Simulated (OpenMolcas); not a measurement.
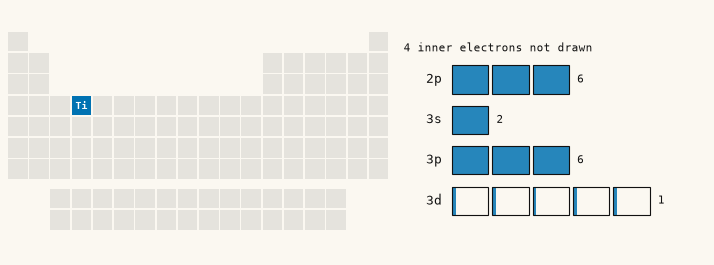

*Left, the place of titanium in the periodic table; right, the outer shells of the leading configuration of the lowest level: a box for each of the 2l + 1 orbitals, shaded by the share of the shell that is filled, with the electron count at the right.*

Run report: Ti³⁺, multiconfigurational calculation

System: Ti³⁺, among 6 point charges of −1.5 e at 1.82 Å, tetragonal octahedron (D4h), axial distortion 1.07, whose field is part of the energies.
Method: state-averaged SS-CASPT2, IPEA shift 0.25, imaginary shift 0.1 hartree, closed shells 3s 3p correlated, active space 1 electron in the shell 3d, basis ANO-RCC-VTZP, DKH2 scalar Hamiltonian, spin-orbit coupling by RASSI with atomic mean-field integrals (OpenMolcas).

## Key numbers

- outcome: converged
- energy of the lowest spin-free term: −859.05241 hartree
- energy of the lowest spin-orbit level: −859.05276 hartree
- CASPT2 correlation energy: −0.2695 hartree
- largest spread among components of a term: 0.0 cm⁻¹
- lowest reference weight: 0.957
- hardware: 1 thread of Intel Xeon (Granite Rapids), 192 GiB of memory available, shared host

## Notes

To bear in mind: point charges lack covalency, field too small at true ligand charges.

## The input
```
&GATEWAY
Coord
1

Ti 0.0 0.0 0.0
Basis=ANO-RCC-VTZP
Group=XYZ
NoMove
AngMom=0.0 0.0 0.0
AMFI
XField
3 Angstrom 0
1.820000 0.000000 0.000000 -1.500000
0.000000 1.820000 0.000000 -1.500000
0.000000 0.000000 1.947400 -1.500000
&SEWARD
&RASSCF
FileOrb=start.orb
Symmetry=1
Spin=2
nActEl=1 0 0
Inactive=3 6
Ras2=5 0
CIRoot=5 5 1
SDav=5
CIMx=300
Iter=120 100
PrWF=0.3
OrbListing=Nothing
MaxOrb=0
>>> COPY $Project.JobIph JOB001
&RASSI
NrOfJobIphs=1 5
1 2 3 4 5
IphNames
JOB001
EJob
SpinOrbit
DIPRint=1.0
SOCoupling=1000.0
Subsets=2
Property=9
'ANGMOM' 1 'ANGMOM' 2 'ANGMOM' 3 'MLTPL  1' 1 'MLTPL  1' 2 'MLTPL  1' 3
'AMFI' 1 'AMFI' 2 'AMFI' 3
SOProperty=3
'ANGMOM' 1 'ANGMOM' 2 'ANGMOM' 3
>>> COPY JOB001 $Project.JobIph
&CASPT2
Multistate=5 1 2 3 4 5
NoMult
Frozen=2 3
IPEA=0.25
Imaginary=0.1
MaxIter=60
WThr=0.0 0.3 0.05
PrWF=0.5
NoMix
```

The file start.orb holds starting orbitals from an earlier step. A driver script formed the levels outside the program, from RASSI's spin-orbit matrix and the CASPT2 energies (for multi-state variants, the effective Hamiltonian), averaged over the components of each term or state. The log and the time are those of the CASPT2 step.

Launched with:
```bash
OMP_NUM_THREADS=1 MOLCAS_MEM=1689 MOLCAS_PROJECT=a pymolcas a.inp > a.log  # once for each step of the input, in one work folder
```

## Log (extracts)
```
--- CASPT2 ---
Orbital specifications:
      -----------------------

      Symmetry species                           1   2
                                                ag  au
      Frozen orbitals                            2   3
      Inactive orbitals                          1   3
      Active orbitals                            5   0
      Secondary orbitals                        22  23
      Deleted orbitals                           0   0
      Number of basis functions                 30  29
Type of calculation                        SS-CASPT2
      Fock operator                              state-specific
      IPEA shift                                 0.25
      Real shift                                 0.00
      Imaginary shift                            0.10
      The input orbitals will be transformed to quasi-canonical
Reference energy:        -858.7829294960
      E2 (Non-variational):      -0.2693955422
      Shift correction:          -0.0000887670
      E2 (Variational):          -0.2694843092
      Total energy:            -859.0524138051
      Residual norm:              0.0000000504
      Reference weight:           0.95686
      Contributions to the CASPT2 correlation energy
      Active & Virtual Only:         -0.0000000005
      One Inactive Excited:          -0.0546039937
      Two Inactive Excited:          -0.2147915480
Reference energy:        -858.7829294960
      E2 (Non-variational):      -0.2693955885
      Shift correction:          -0.0000887670
      E2 (Variational):          -0.2694843555
      Total energy:            -859.0524138515
      Residual norm:              0.0000000504
      Reference weight:           0.95686
      Contributions to the CASPT2 correlation energy
      Active & Virtual Only:         -0.0000000005
      One Inactive Excited:          -0.0546040402
      Two Inactive Excited:          -0.2147915478
::    CASPT2 Root  1     Total energy:   -859.05241381
::    CASPT2 Root  2     Total energy:   -859.05241385
::    CASPT2 Root  3     Total energy:   -859.04444854
::    CASPT2 Root  4     Total energy:   -859.02177587
::    CASPT2 Root  5     Total energy:   -859.00589751
```

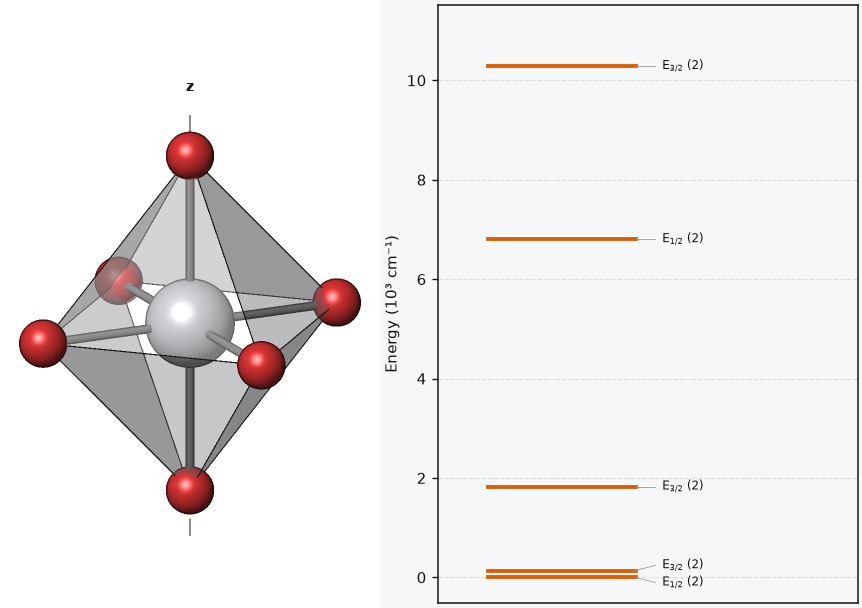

*Ti³⁺ (3d) among 6 point charges of −1.5 e at 1.82 Å, arranged as: tetragonal octahedron (D4h), axial distortion 1.07, with its levels. Labels give the representation in O, Td, D4 or D3 as the site allows (double group for half-integer spin) where it could be assigned and, in brackets, the degeneracy; spin-free states, where drawn, share the zero of the spin-orbit levels.*

The ground level is E₁/₂, a Kramers doublet, 100 % from states of spin multiplicity 2. Its principal g values are all close to zero. The next level lies at 139 cm⁻¹ (E₃/₂).

The OpenMolcas run behind this took 0.46 s (wall time) on one thread of Intel Xeon 6975P-C (Granite Rapids). The machine was shared, so the time is rough.
